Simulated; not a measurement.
# O_i in Na₂MoO₄ by PBEsol and r²SCAN

An O interstitial, placed in a void with 8 neighbours (O_i) in Na₂MoO₄ (Fd3̄m), in a supercell of 56 atoms, run with PBEsol and with r²SCAN, both on PBEsol geometries, the first with 2 × 2 × 2 k-points, the second with 1 × 1 × 1 k-points. Chemical potentials are those of the pure elements in each functional. For O this is the O-rich limit, where the defect costs the least; other conditions shift all charge states alike. Each panel has its own valence edge at zero. The table lists the levels that lie inside the gap in both.

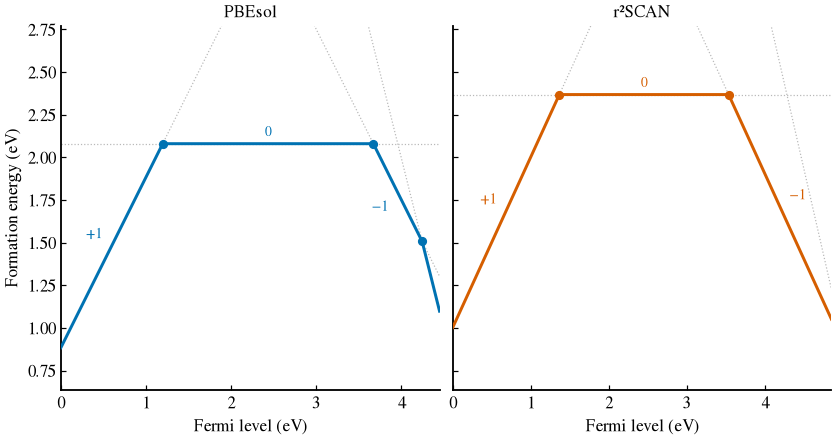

```
level above the valence edge (eV)  PBEsol  r²SCAN
                          ε(+1/0)    1.20    1.37
                          ε(0/−1)    3.67    3.54
                              gap    4.45    4.85
```

The gap opens from 4.45 eV in PBEsol to 4.85 eV in r²SCAN. Through the gap the lowest state goes +1 → 0 → −1 → −2 in PBEsol and +1 → 0 → −1 in r²SCAN. Of the levels inside both gaps, counted from each one's valence edge, ε(+1/0) moves the most, up by 0.17 eV. Under these conditions the neutral defect costs 2.08 eV in PBEsol and 2.37 eV in r²SCAN. The k-points differ too, so differences of a tenth of an eV needn't come from the functional. Charge states from +1 to −2 were run. Only this site was run; in some charge states another one may be lower. Dotted lines continue the other charge states.

Values given without a source come from calculations.

Wall times in the study that this comes from, which may hold more runs than are used here, all on 4 threads of Intel Xeon 6975P-C (Granite Rapids), shared host:

| run | level | formula | atoms | charge | k-mesh | cutoff | runs | wall time |
| --- | --- | --- | --- | --- | --- | --- | --- | --- |
| relaxation of atoms | PBEsol | Na16Mo8O33 | 57 | -2 to 0 | 1×1×1 | 420 eV | 2 | 52 s to 2.3 min each |
| relaxation of atoms | PBEsol, spin-polarised | Na16Mo8O33 | 57 | -2 to +1 | 1×1×1 | 420 eV | 4 | 1.8 to 7.3 min each |
| relaxation of atoms | PBEsol | Na2MoO4 | 56 | 0 | 1×1×1 | 420 eV | 1 | 9.6 s |
| SCF and bands | PBEsol | Na2MoO4 | 14 | 0 | 5×5×5 | 420 eV | 2 | 7.3 to 7.6 s each |
| SCF, from a saved state | PBEsol | Na16Mo8O33 | 57 | -2 to 0 | 2×2×2 | 420 eV | 6 | 37 s to 4 min each |
| SCF and fields at the nuclei, from a saved state | PBEsol, spin-polarised | Na16Mo8O33 | 57 | -2 to +1 | 2×2×2 | 420 eV | 4 | 73 s to 1.9 min each |
| SCF | PBEsol | Na2MoO4 | 56 | 0 | 2×2×2 | 420 eV | 1 | 6.7 s |
| place-levels (post-processing) | PBEsol | Na16Mo8O33 | 57 | 0 | – | – | 1 | 0.93 s |
| SCF | r2SCAN | Na16Mo8O33 | 57 | -2 to 0 | 1×1×1 | 500 eV | 2 | 20 to 22 s each |
| SCF | r2SCAN, spin-polarised | Na16Mo8O33 | 57 | -2 to +1 | 1×1×1 | 500 eV | 4 | 52 s to 2.6 min each |
| SCF | r2SCAN | Na2MoO4 | 56 | 0 | 1×1×1 | 500 eV | 1 | 12 s |
| SCF and bands | r2SCAN | Na2MoO4 | 14 | 0 | 5×5×5 | 500 eV | 1 | 11 s |
| place-levels (post-processing) | r2SCAN | Na16Mo8O33 | 57 | 0 | – | – | 1 | 0.38 s |

Each time is that of one step. Some steps read the files of earlier runs, which need not all be listed here.
